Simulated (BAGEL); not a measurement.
**O3 (ozone) at B3LYP/6-31G(d) (density fitting with qzvpp-jkfit, spherical functions)**

We compute the energy of O3 (ozone). 

The calculation is run with BAGEL 1.2.2.

8 further runs of the same task are left out: 3 that didn't finish, 5 set aside as unsound or not needed. Runs told in other sessions of the task aren't counted.

**Experimental background.**

NIST CCCBDB quotes, for the gas: dipole moment 0.53 D.

The runs below are set against these values where they give the same quantity.

## Step 1: The molecule

O3 has 3 atoms, charge 0, and is taken as a singlet. As SMILES, `O=[O+][O-]`. The coordinates come from a PBE0-D4/def2-TZVP relaxation.

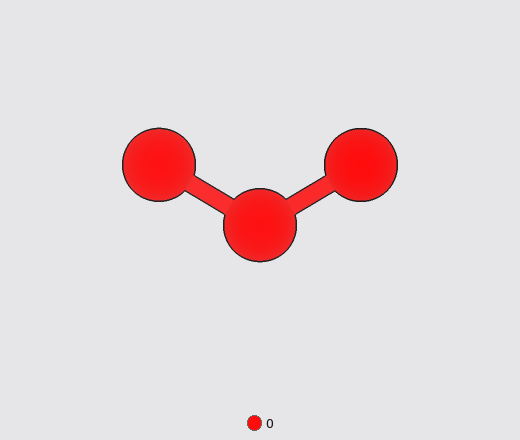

The structure, seen from a chosen angle (oxygen red).

## Step 2: A single-point energy at B3LYP/6-31G(d) (density fitting with qzvpp-jkfit, spherical functions)

The input, job.json:

```json
{ "bagel": [

{
  "title": "molecule",
  "basis": "6-31gs.json",
  "df_basis": "qzvpp-jkfit",
  "angstrom": true,
  "geometry": [
    { "atom": "O", "xyz": [       0.848700,      -0.535900,       0.409500 ] },
    { "atom": "O", "xyz": [      -0.228900,      -0.317600,      -0.159400 ] },
    { "atom": "O", "xyz": [      -0.619800,       0.853500,      -0.250100 ] }
  ]
},

{
  "title": "ks",
  "xc_func": "b3lyp"
},

{
  "title": "print",
  "file": "orbitals.molden",
  "orbitals": true
}

]}
```

The basis set 6-31G* is read from a file made from the Basis Set Exchange's data (not shown).

Launch:

```bash
$ BAGEL_NUM_THREADS=1 BAGEL job.json > job.out
```

Output:

```text
* using 1 threads per process

  ===============================================================
  ===============================================================

  *** Geometry ***

  { "atom" : "O", "xyz" : [      1.603811,     -1.012704,      0.773843 ] },
  { "atom" : "O", "xyz" : [     -0.432558,     -0.600177,     -0.301222 ] },
  { "atom" : "O", "xyz" : [     -1.171252,      1.612881,     -0.472621 ] },

  Number of auxiliary basis functions:      231

  Since a DF basis is specified, we compute 2- and 3-index integrals:
    o Being stored without compression. Storage requirement is 0.003 GB

  Number of basis functions:       42
  Number of electrons      :       24

    * METHOD: MOLECULE                             0.09

  *** Kohn-Sham DFT ***

    * Removing 3869 points whose weight is below 1.00e-10
    * Grid points: 40849

  === Nuclear Repulsion ===
    70.6416483284

       - DIIS with orbital gradients will be used.

  === KS iteration (b3lyp / 6-31gs.json) ===
      0       -210.63384461          0.19196472           0.12
      1       -212.15546722          0.29021818           0.10
      2       -211.64154863          0.28288866           0.09
      3       -223.76478569          0.11945745           0.09
      4       -224.59044043          0.07735538           0.09
      5       -224.41488580          0.08220365           0.09
      6       -225.37953923          0.01488776           0.09
      7       -225.39557454          0.00567613           0.09
      8       -225.39875365          0.00254079           0.09
      9       -225.39949404          0.00082546           0.10
     10       -225.39958228          0.00015616           0.09
     11       -225.39958535          0.00001821           0.08
     12       -225.39958539          0.00000352           0.09
     13       -225.39958539          0.00000101           0.09
     14       -225.39958539          0.00000007           0.09
     15       -225.39958539          0.00000003           0.09
     16       -225.39958539          0.00000001           0.09
    * SCF iteration converged.

    * Permanent dipole moment:
           (    0.134797,     0.187015,     0.093867) a.u.

    * METHOD: KS                                   1.83

    * METHOD: PRINT                                0.00

  ===============================================================
```

It took 2.3 s on 1 thread of Intel Xeon Platinum 8259CL at 2.50GHz (Skylake/Cascade Lake), shared host; peak memory 0.13 GiB.

## Step 3: Outcome

Level: B3LYP/6-31G* (density fitting with qzvpp-jkfit, spherical functions).

| quantity | value |
| --- | --- |
| total energy | -225.39959 Eh |
| dipole moment | 0.63 D |
| HOMO energy | -8.97 eV |
| LUMO energy | -4.73 eV |
| HOMO–LUMO gap | 4.24 eV |

In words: The measured dipole moment is 0.53 D (NIST CCCBDB); the computed value is 0.10 D (19 %) too high.
